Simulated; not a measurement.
# Neighbours in LiCl, shell by shell

LiCl in the cubic space group Fm3̄m; a = 5.150 Å. This is the relaxed structure, by PBE.

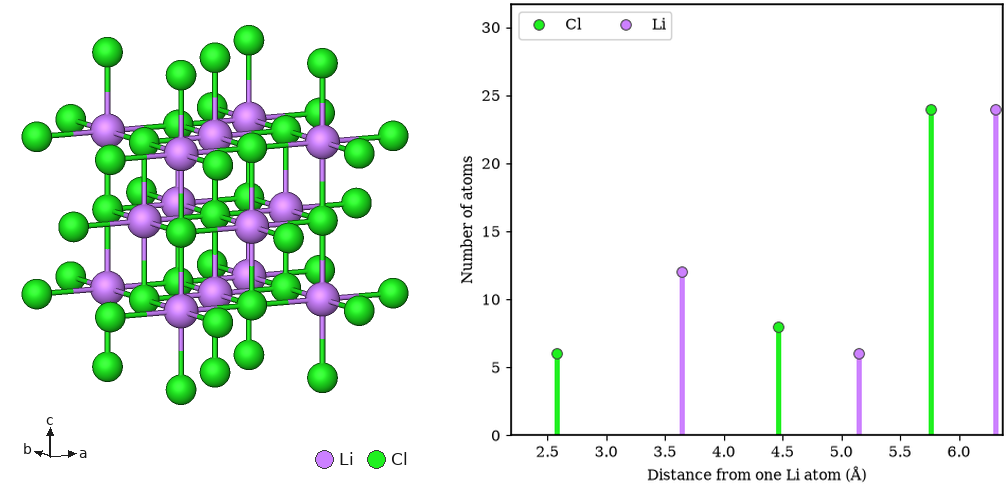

Counting outward from one Li, the atoms come in shells: 6 Cl at 2.58 Å, 12 Li at 3.64 Å, 8 Cl at 4.46 Å and 6 Li at 5.15 Å. A pair distribution function has its peaks at these distances, each broadened by the atoms' motion. The nearest other Li atoms lie 3.64 Å away, 1.41 times as far as the first shell.

```
distance (Å)  element  atoms
       2.575       Cl      6
       3.642       Li     12
       4.460       Cl      8
       5.150       Li      6
       5.758       Cl     24
       6.308       Li     24
```

Cost of the run (cell relaxation, PBE, LiCl, 2 atoms, k-mesh 8×8×8, cutoff 420 eV): 0.55 s of wall time on 4 threads of Arm Neoverse V2, shared host.
